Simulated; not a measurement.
**CH6FGeNSi: geometry relaxation**

CH6FGeNSi, SMILES N[Si]1(F)[CH2][GeH2]1, computed with RKS PBE0-D4/def2-TZVP.

The geometry: PBE-D4/def2-SVP start. Figures and captions count atoms from 1; the log counts them from 0 in places.

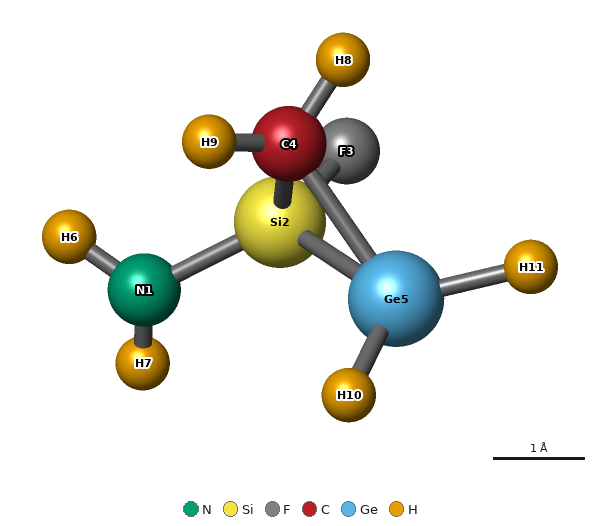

*The input geometry (ball-and-stick view, seen at a tilt; atoms are numbered from 1 in the order of the input). Sticks mark near contacts.*

### Summary

| quantity | value |
| --- | --- |
| outcome | converged |
| total energy | −69725.9630 eV |
| mean-field energy | −69725.7424 eV |
| dispersion energy | −0.2206 eV |
| SCF solution under orbital rotations | stable |
| largest force (length of the vector) at the end | 0.003 eV/Å |
| dipole moment | 1.99 D |
| hardware | 4 threads of Arm Neoverse V1, 23 GiB of memory available, shared host |
| wall time | 54 s (CPU time 3.4 min) |
| peak memory | 0.67 GiB |

### The input
```yaml
crystal:
  periodic: [false, false, false]
  atoms:
    - {symbol: N, position_ang: [0.583986, 1.832921, 0.634912]}
    - {symbol: Si, position_ang: [0.714325, 0.135798, 0.381831]}
    - {symbol: F, position_ang: [2.031282, -0.579402, 1.067331]}
    - {symbol: C, position_ang: [-0.863559, -0.842087, 0.487793]}
    - {symbol: Ge, position_ang: [-0.227985, -0.802189, -1.496094]}
    - {symbol: H, position_ang: [0.304788, 2.177341, 1.558548]}
    - {symbol: H, position_ang: [1.257690, 2.465440, 0.196249]}
    - {symbol: H, position_ang: [-0.819598, -1.858777, 0.920801]}
    - {symbol: H, position_ang: [-1.818823, -0.334490, 0.714231]}
    - {symbol: H, position_ang: [-1.189265, -0.028767, -2.428857]}
    - {symbol: H, position_ang: [0.092459, -2.222790, -2.015946]}
basis:
  gaussian: {orbitals: def2-TZVP}
hamiltonian: {xc: pbe0, dispersion: d4}
relax: {f_tol: 0.005, max_steps: 150}
```

Run as:
```bash
dft run in.yaml --threads 4 --pin off --events-out ev --progress --plain --max-ram 10444MiB
```

### Log
```
Functional definition: PBE0
  name "PBE0"
  cite "Adamo & Barone, J. Chem. Phys. 110, 6158 (1999) doi:10.1063/1.478522"
  cite "Perdew, Burke & Ernzerhof, Phys. Rev. Lett. 77, 3865 (1996) doi:10.1103/PhysRevLett.77.3865"
  parent pbe
  parameter a = 0.25
  parameter kappa = 0.804
  parameter beta = 0.06672455060314922
  exchange = (1 - a)*pbe_x(kappa = kappa, mu = beta*pi^2/3) + a*exact_x
  correlation = pbe_c(beta = beta)
1424 factors; their error is unknown
mean field evaluation 1: about -69712.8831 eV, gradient 8.0e1 eV
mean field evaluation 2: about -69697.7516 eV, gradient 1.1e2 eV
mean field evaluation 4: about -69725.2797 eV, gradient 5.9e0 eV
mean field evaluation 8: about -69725.3517 eV, gradient 1.4e-1 eV
mean field evaluation 16: about -69725.6622 eV, gradient 4.2e-4 eV
mean field -69725.66219644 eV, -2562.3708239677 hartree, gradient 1.9e-5 eV, S^2 0.000000; 0 other end points of the search recorded, 0 dependent functions left out
the calculation of the forces begins
reference -69725.66222961 eV, -2562.3708251868 hartree; 37, 37 occupied and 177, 177 virtual orbitals, 1424 factors
relax step   1: F+E_penalty+E_count = -69725.88076790 eV  Δ(F+E_penalty+E_count) = +0.000e0 eV  max|allowed force component| = 1.093e0 eV/Å  Δτ_max = 0.0000 Å  (30 SCF iters, accepted)
these checks for a lower state are left out or cut short: starts, cluster_reference, orbital_swaps, neighbouring_geometries, increment
1424 factors; their error is unknown
mean field -69725.72222718 eV, -2562.3730300568 hartree, gradient 1.7e-5 eV, S^2 0.000000; 0 other end points of the search recorded, 0 dependent functions left out
the calculation of the forces begins
reference -69725.72226020 eV, -2562.3730312703 hartree; 37, 37 occupied and 177, 177 virtual orbitals, 1424 factors
relax step   2: F+E_penalty+E_count = -69725.94192448 eV  Δ(F+E_penalty+E_count) = -6.116e-2 eV  max|allowed force component| = 6.771e-1 eV/Å  Δτ_max = 0.0290 Å  (33 SCF iters, accepted)
these checks for a lower state are left out or cut short: starts, cluster_reference, orbital_swaps, neighbouring_geometries, increment
1424 factors; their error is unknown
mean field evaluation 32: about -69725.7398 eV, gradient 1.6e-5 eV
mean field -69725.73978600 eV, -2562.3736753316 hartree, gradient 1.6e-5 eV, S^2 0.000000; 0 other end points of the search recorded, 0 dependent functions left out
the calculation of the forces begins
reference -69725.73981898 eV, -2562.3736765436 hartree; 37, 37 occupied and 177, 177 virtual orbitals, 1424 factors
relax step   3: F+E_penalty+E_count = -69725.96028461 eV  Δ(F+E_penalty+E_count) = -1.836e-2 eV  max|allowed force component| = 6.382e-2 eV/Å  Δτ_max = 0.0286 Å  (31 SCF iters, accepted)
these checks for a lower state are left out or cut short: starts, cluster_reference, orbital_swaps, neighbouring_geometries, increment
1424 factors; their error is unknown
mean field -69725.74072939 eV, -2562.3737100004 hartree, gradient 1.6e-5 eV, S^2 0.000000; 0 other end points of the search recorded, 0 dependent functions left out
the calculation of the forces begins
reference -69725.74076237 eV, -2562.3737112124 hartree; 37, 37 occupied and 177, 177 virtual orbitals, 1424 factors
relax step   4: F+E_penalty+E_count = -69725.96124678 eV  Δ(F+E_penalty+E_count) = -9.622e-4 eV  max|allowed force component| = 5.419e-2 eV/Å  Δτ_max = 0.0099 Å  (33 SCF iters, accepted)
these checks for a lower state are left out or cut short: starts, cluster_reference, orbital_swaps, neighbouring_geometries, increment
1424 factors; their error is unknown
mean field -69725.74166900 eV, -2562.3737445306 hartree, gradient 1.6e-5 eV, S^2 0.000000; 0 other end points of the search recorded, 0 dependent functions left out
the calculation of the forces begins
reference -69725.74170198 eV, -2562.3737457427 hartree; 37, 37 occupied and 177, 177 virtual orbitals, 1424 factors
relax step   5: F+E_penalty+E_count = -69725.96218314 eV  Δ(F+E_penalty+E_count) = -9.364e-4 eV  max|allowed force component| = 4.468e-2 eV/Å  Δτ_max = 0.0107 Å  (31 SCF iters, accepted)
these checks for a lower state are left out or cut short: starts, cluster_reference, orbital_swaps, neighbouring_geometries, increment
1424 factors; their error is unknown
mean field -69725.74204749 eV, -2562.3737584397 hartree, gradient 1.6e-5 eV, S^2 0.000000; 0 other end points of the search recorded, 0 dependent functions left out
the calculation of the forces begins
reference -69725.74208045 eV, -2562.3737596510 hartree; 37, 37 occupied and 177, 177 virtual orbitals, 1424 factors
relax step   6: F+E_penalty+E_count = -69725.96262072 eV  Δ(F+E_penalty+E_count) = -4.376e-4 eV  max|allowed force component| = 2.491e-2 eV/Å  Δτ_max = 0.0465 Å  (31 SCF iters, accepted)
these checks for a lower state are left out or cut short: starts, cluster_reference, orbital_swaps, neighbouring_geometries, increment
1424 factors; their error is unknown
mean field -69725.74230860 eV, -2562.3737680354 hartree, gradient 1.6e-5 eV, S^2 0.000000; 0 other end points of the search recorded, 0 dependent functions left out
the calculation of the forces begins
reference -69725.74234159 eV, -2562.3737692479 hartree; 37, 37 occupied and 177, 177 virtual orbitals, 1424 factors
relax step   7: F+E_penalty+E_count = -69725.96287949 eV  Δ(F+E_penalty+E_count) = -2.588e-4 eV  max|allowed force component| = 3.276e-2 eV/Å  Δτ_max = 0.0161 Å  (31 SCF iters, accepted)
these checks for a lower state are left out or cut short: starts, cluster_reference, orbital_swaps, neighbouring_geometries, increment
1424 factors; their error is unknown
mean field evaluation 64: about -69725.7423 eV, gradient 2.9e-1 eV
mean field -69725.74238237 eV, -2562.3737707464 hartree, gradient 1.6e-5 eV, S^2 0.000000; 0 other end points of the search recorded, 0 dependent functions left out
the calculation of the forces begins
reference -69725.74241535 eV, -2562.3737719586 hartree; 37, 37 occupied and 177, 177 virtual orbitals, 1424 factors
relax step   8: F+E_penalty+E_count = -69725.96293946 eV  Δ(F+E_penalty+E_count) = -5.997e-5 eV  max|allowed force component| = 8.770e-3 eV/Å  Δτ_max = 0.0077 Å  (32 SCF iters, accepted)
these checks for a lower state are left out or cut short: starts, cluster_reference, orbital_swaps, neighbouring_geometries, increment
1424 factors; their error is unknown
mean field -69725.74237290 eV, -2562.3737703984 hartree, gradient 1.6e-5 eV, S^2 0.000000; 0 other end points of the search recorded, 0 dependent functions left out
the calculation of the forces begins
reference -69725.74240589 eV, -2562.3737716106 hartree; 37, 37 occupied and 177, 177 virtual orbitals, 1424 factors
relax step   9: F+E_penalty+E_count = -69725.96293211 eV  Δ(F+E_penalty+E_count) = +7.344e-6 eV  max|allowed force component| = 1.349e-2 eV/Å  Δτ_max = 0.0047 Å  (33 SCF iters, rejected (line search))
these checks for a lower state are left out or cut short: starts, cluster_reference, orbital_swaps, neighbouring_geometries, increment
1424 factors; their error is unknown
mean field -69725.74239930 eV, -2562.3737713685 hartree, gradient 6.6e-6 eV, S^2 0.000000; 0 other end points of the search recorded, 0 dependent functions left out
the calculation of the forces begins
reference -69725.74243228 eV, -2562.3737725806 hartree; 37, 37 occupied and 177, 177 virtual orbitals, 1424 factors
relax step  10: F+E_penalty+E_count = -69725.96296111 eV  Δ(F+E_penalty+E_count) = -2.165e-5 eV  max|allowed force component| = 3.276e-3 eV/Å  Δτ_max = 0.0023 Å  (25 SCF iters, accepted)
1424 factors; their error is unknown
mean field evaluation 96: about -69725.7424 eV, gradient 8.4e-3 eV
```

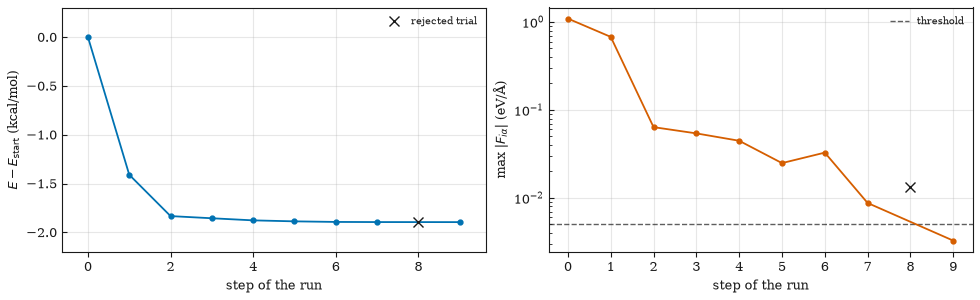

*Progress of the relaxation, step by step (the first geometry is step 0 here and step 1 in the log).*

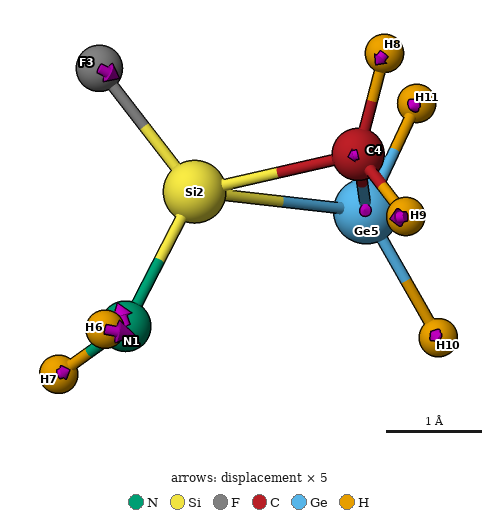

*The starting structure with the displacements as pink arrows, magnified 5 times (ball-and-stick view, seen at a tilt). The two geometries are laid on each other by the best rigid fit.*

H6 moves most after the best rigid fit: 0.067 Å. By element the largest moves are H 0.067 Å, N 0.055 Å, F 0.052 Å, C 0.024 Å, Ge 0.020 Å, Si 0.011 Å. Among the contacts that change: Si2–F3 1.648 → 1.600 Å, N1–Si2 1.721 → 1.692 Å, C4–Ge5 2.084 → 2.061 Å, Si2–C4 1.859 → 1.837 Å. Among the angles that change: Si2–N1–H6 119.0° → 121.2°, Si2–N1–H7 119.8° → 121.8°. The energy falls by 1.90 kcal/mol in 9 geometry steps. Largest force component: 1.1 eV/Å at the start, 0.0033 eV/Å at the end. The line search rejected the trial step at point 8 (counted from 0) and went back. (Atoms are counted from 1 in the order of the input.)

```
mean field -69725.74239930 eV, -2562.3737713685 hartree, gradient 7.5e-6 eV, S^2 0.000000; 1 other end points of the search recorded, 0 dependent functions left out
the calculation of the forces begins
reference -69725.74243228 eV, -2562.3737725806 hartree; 37, 37 occupied and 177, 177 virtual orbitals, 1424 factors
Total energy: -69725.96299409 eV, -2562.3818780778 hartree
Atom 0 at     0.618172     1.794712     0.655327 Å, force     0.001534    -0.001653    -0.000262 eV/Å
Atom 1 at     0.719621     0.129117     0.374877 Å, force     0.001358    -0.000222    -0.002854 eV/Å
Atom 2 at     1.993590    -0.583325     1.031130 Å, force    -0.000850     0.000257     0.000967 eV/Å
Atom 3 at    -0.844756    -0.827186     0.491053 Å, force    -0.003276     0.000199     0.000559 eV/Å
Atom 4 at    -0.231965    -0.798468    -1.476535 Å, force     0.001828     0.000315     0.000757 eV/Å
Atom 5 at     0.252600     2.156540     1.521948 Å, force    -0.000960    -0.000247    -0.000038 eV/Å
Atom 6 at     1.234394     2.447714     0.200962 Å, force    -0.000634     0.000732    -0.000347 eV/Å
Atom 7 at    -0.812629    -1.826547     0.920173 Å, force     0.001594    -0.000443     0.000109 eV/Å
Atom 8 at    -1.781537    -0.318709     0.705242 Å, force    -0.000183     0.000185     0.000572 eV/Å
Atom 9 at    -1.176742    -0.030059    -2.405198 Å, force     0.000058     0.000641     0.000545 eV/Å
Atom 10 at     0.094553    -2.200792    -1.998178 Å, force    -0.000469     0.000235    -0.000007 eV/Å
Dipole moment:    -0.140055     0.380290     0.083076 e Å
```

### Trajectory as extended XYZ (Å, eV, eV/Å), 10 frames, from step=1 to step=10
```
11
Properties=species:S:1:pos:R:3:forces:R:3 step=1 energy=-69725.88077
N     0.5840    1.8329    0.6349    0.3252  -0.0941   0.2399
Si    0.7143    0.1358    0.3818    0.5147  -0.2081   0.3943
F     2.0313   -0.5794    1.0673   -1.0925   0.6076  -0.5373
C    -0.8636   -0.8421    0.4878   -0.0259  -0.0411   0.1426
Ge   -0.2280   -0.8022   -1.4961   -0.1274  -0.0322   0.2143
H     0.3048    2.1773    1.5585    0.1760  -0.2138  -0.5836
H     1.2577    2.4654    0.1962   -0.4244  -0.4174   0.2783
H    -0.8196   -1.8588    0.9208   -0.0140   0.5342  -0.2296
H    -1.8188   -0.3345    0.7142    0.5213  -0.2567  -0.1288
H    -1.1893   -0.0288   -2.4289    0.1777  -0.1178   0.1379
H     0.0925   -2.2228   -2.0159   -0.0307   0.2394   0.0718
11
Properties=species:S:1:pos:R:3:forces:R:3 step=2 energy=-69725.94192
N     0.5806    1.8191    0.6313    0.1503  -0.2037   0.0748
Si    0.7076    0.1356    0.3699    0.4533  -0.1380   0.3622
F     2.0056   -0.5701    1.0577   -0.6771   0.3780  -0.3547
C    -0.8580   -0.8361    0.4881    0.0666   0.0300   0.0243
Ge   -0.2359   -0.8021   -1.4841   -0.0497  -0.0122   0.0916
H     0.3044    2.1558    1.5461    0.0242  -0.0474  -0.1564
H     1.2493    2.4448    0.2016   -0.1225  -0.0960   0.0509
H    -0.8112   -1.8385    0.9212   -0.0087   0.1453  -0.0752
H    -1.7995   -0.3315    0.7145    0.1371  -0.0757  -0.0512
H    -1.1751   -0.0298   -2.4183    0.0262  -0.0171   0.0211
H     0.0976   -2.2043   -2.0071    0.0002   0.0368   0.0126
11
Properties=species:S:1:pos:R:3:forces:R:3 step=3 energy=-69725.96028
N     0.5890    1.8080    0.6383    0.0572  -0.0638   0.0287
Si    0.7074    0.1361    0.3726    0.0023   0.0315  -0.0208
F     1.9836   -0.5600    1.0424    0.0050  -0.0094   0.0132
C    -0.8510   -0.8303    0.4894   -0.0007  -0.0034  -0.0103
Ge   -0.2393   -0.8024   -1.4739    0.0299   0.0288  -0.0372
H     0.3063    2.1486    1.5450   -0.0244   0.0266  -0.0063
H     1.2418    2.4363    0.1975   -0.0239   0.0167  -0.0090
H    -0.8090   -1.8313    0.9119   -0.0072  -0.0160   0.0308
H    -1.7922   -0.3309    0.7019   -0.0185   0.0060   0.0183
H    -1.1744   -0.0311   -2.4087   -0.0137  -0.0064  -0.0049
H     0.1033   -2.1999   -1.9957   -0.0059  -0.0106  -0.0025
11
Properties=species:S:1:pos:R:3:forces:R:3 step=4 energy=-69725.96125
N     0.5935    1.8041    0.6411    0.0542  -0.0350   0.0201
Si    0.7117    0.1340    0.3711   -0.0479   0.0371   0.0140
F     1.9827   -0.5647    1.0465    0.0301  -0.0184   0.0008
C    -0.8489   -0.8293    0.4875    0.0150  -0.0010   0.0017
Ge   -0.2359   -0.7993   -1.4782   -0.0033  -0.0057  -0.0061
H     0.2968    2.1476    1.5424   -0.0135   0.0134  -0.0203
H     1.2390    2.4381    0.1981   -0.0223   0.0170  -0.0030
H    -0.8080   -1.8276    0.9181   -0.0058  -0.0107  -0.0028
H    -1.7876   -0.3264    0.7047   -0.0088   0.0054  -0.0019
H    -1.1786   -0.0345   -2.4113   -0.0002   0.0044  -0.0005
H     0.1006   -2.1989   -1.9993    0.0023  -0.0065  -0.0019
11
Properties=species:S:1:pos:R:3:forces:R:3 step=5 energy=-69725.96218
N     0.6018    1.8006    0.6466    0.0345  -0.0118   0.0260
Si    0.7142    0.1317    0.3747   -0.0447   0.0236  -0.0031
F     1.9855   -0.5727    1.0438    0.0209  -0.0110   0.0018
C    -0.8481   -0.8292    0.4881    0.0119  -0.0084   0.0127
Ge   -0.2324   -0.7969   -1.4787   -0.0117  -0.0113   0.0098
H     0.2879    2.1524    1.5388   -0.0022   0.0009  -0.0316
H     1.2324    2.4419    0.1932   -0.0190   0.0029   0.0043
H    -0.8115   -1.8283    0.9185    0.0001   0.0048  -0.0129
H    -1.7858   -0.3239    0.7063    0.0028   0.0024  -0.0111
H    -1.1789   -0.0345   -2.4106    0.0048   0.0069   0.0018
H     0.1001   -2.1981   -1.9999    0.0027   0.0010   0.0022
11
Properties=species:S:1:pos:R:3:forces:R:3 step=6 energy=-69725.96262
N     0.6128    1.7971    0.6497    0.0183  -0.0175  -0.0105
Si    0.7168    0.1304    0.3720    0.0224   0.0039   0.0228
F     1.9913   -0.5794    1.0304    0.0071   0.0033  -0.0048
C    -0.8449   -0.8283    0.4918   -0.0191   0.0177  -0.0056
Ge   -0.2349   -0.7985   -1.4768    0.0002  -0.0090  -0.0158
H     0.2475    2.1577    1.5165   -0.0134   0.0024   0.0249
H     1.2498    2.4420    0.2126   -0.0040   0.0124  -0.0131
H    -0.8107   -1.8277    0.9200    0.0025  -0.0027   0.0061
H    -1.7801   -0.3188    0.7110   -0.0068  -0.0109  -0.0095
H    -1.1803   -0.0327   -2.4068   -0.0007   0.0023   0.0020
H     0.0980   -2.1990   -1.9996   -0.0064  -0.0019   0.0036
11
Properties=species:S:1:pos:R:3:forces:R:3 step=7 energy=-69725.96288
N     0.6200    1.7935    0.6576    0.0087   0.0328   0.0057
Si    0.7205    0.1288    0.3746    0.0004   0.0014   0.0031
F     1.9960   -0.5853    1.0264   -0.0073   0.0028   0.0004
C    -0.8439   -0.8268    0.4914   -0.0112   0.0024  -0.0031
Ge   -0.2314   -0.7976   -1.4770    0.0031  -0.0148   0.0033
H     0.2460    2.1581    1.5199    0.0070  -0.0171  -0.0167
H     1.2369    2.4474    0.2047   -0.0105  -0.0098   0.0067
H    -0.8126   -1.8249    0.9234   -0.0005  -0.0029  -0.0072
H    -1.7816   -0.3179    0.7016    0.0092   0.0004   0.0082
H    -1.1788   -0.0313   -2.4050    0.0004   0.0013   0.0025
H     0.0943   -2.2010   -1.9968    0.0007   0.0035  -0.0029
11
Properties=species:S:1:pos:R:3:forces:R:3 step=8 energy=-69725.96294
N     0.6180    1.7948    0.6562    0.0088   0.0086  -0.0034
Si    0.7196    0.1294    0.3747   -0.0053  -0.0011   0.0004
F     1.9936   -0.5836    1.0299    0.0020   0.0001   0.0024
C    -0.8449   -0.8266    0.4906    0.0010  -0.0054   0.0015
Ge   -0.2310   -0.7987   -1.4772   -0.0071   0.0036   0.0055
H     0.2529    2.1570    1.5230    0.0007  -0.0056  -0.0057
H     1.2344    2.4478    0.2016   -0.0063  -0.0042   0.0042
H    -0.8134   -1.8261    0.9195    0.0023   0.0022   0.0010
H    -1.7814   -0.3176    0.7053    0.0015  -0.0012  -0.0043
H    -1.1780   -0.0319   -2.4048    0.0027   0.0017  -0.0025
H     0.0955   -2.2014   -1.9980   -0.0003   0.0015   0.0011
11
Properties=species:S:1:pos:R:3:forces:R:3 step=9 energy=-69725.96293 accepted=F
N     0.6198    1.7939    0.6556   -0.0071  -0.0012   0.0053
Si    0.7209    0.1287    0.3749    0.0046  -0.0105  -0.0033
F     1.9945   -0.5840    1.0321   -0.0067   0.0034  -0.0036
C    -0.8440   -0.8270    0.4908   -0.0057  -0.0014   0.0053
Ge   -0.2319   -0.7989   -1.4764    0.0053   0.0042   0.0036
H     0.2494    2.1564    1.5199    0.0017  -0.0003  -0.0025
H     1.2337    2.4483    0.2005    0.0044   0.0046  -0.0023
H    -0.8141   -1.8257    0.9208    0.0125  -0.0124   0.0010
H    -1.7806   -0.3192    0.7062   -0.0077   0.0135  -0.0034
H    -1.1764   -0.0287   -2.4039    0.0001   0.0006  -0.0012
H     0.0940   -2.2007   -1.9997   -0.0014  -0.0004   0.0010
11
Properties=species:S:1:pos:R:3:forces:R:3 step=10 energy=-69725.96296
N     0.6182    1.7947    0.6553    0.0015  -0.0017  -0.0003
Si    0.7196    0.1291    0.3749    0.0014  -0.0002  -0.0029
F     1.9936   -0.5833    1.0311   -0.0008   0.0003   0.0010
C    -0.8448   -0.8272    0.4911   -0.0033   0.0002   0.0006
Ge   -0.2320   -0.7985   -1.4765    0.0018   0.0003   0.0008
H     0.2526    2.1565    1.5219   -0.0010  -0.0002   0.0000
H     1.2344    2.4477    0.2010   -0.0006   0.0007  -0.0003
H    -0.8126   -1.8265    0.9202    0.0016  -0.0004   0.0001
H    -1.7815   -0.3187    0.7052   -0.0002   0.0002   0.0006
H    -1.1767   -0.0301   -2.4052    0.0001   0.0006   0.0005
H     0.0946   -2.2008   -1.9982   -0.0005   0.0002   0.0000
```

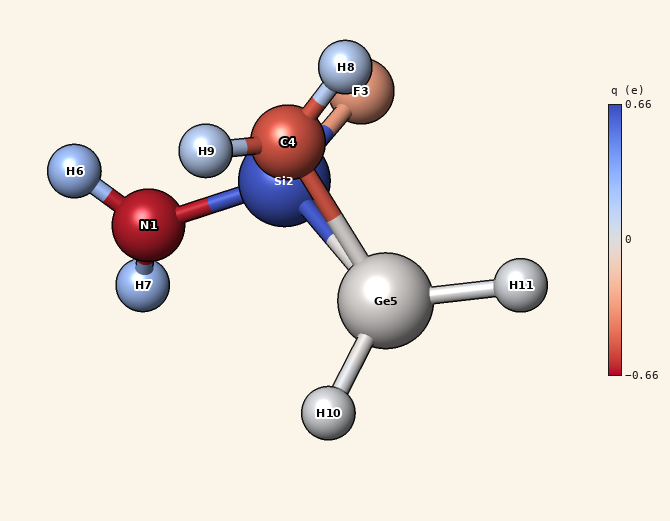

*Mulliken charges, as the colour of each atom (ball-and-stick view, seen at a tilt; atoms are numbered from 1 in the order of the input; Mulliken charges depend strongly on the basis).*

By element: N −0.63, Si +0.62, F −0.30, C −0.51, Ge −0.01 and H +0.01 to +0.25 e.
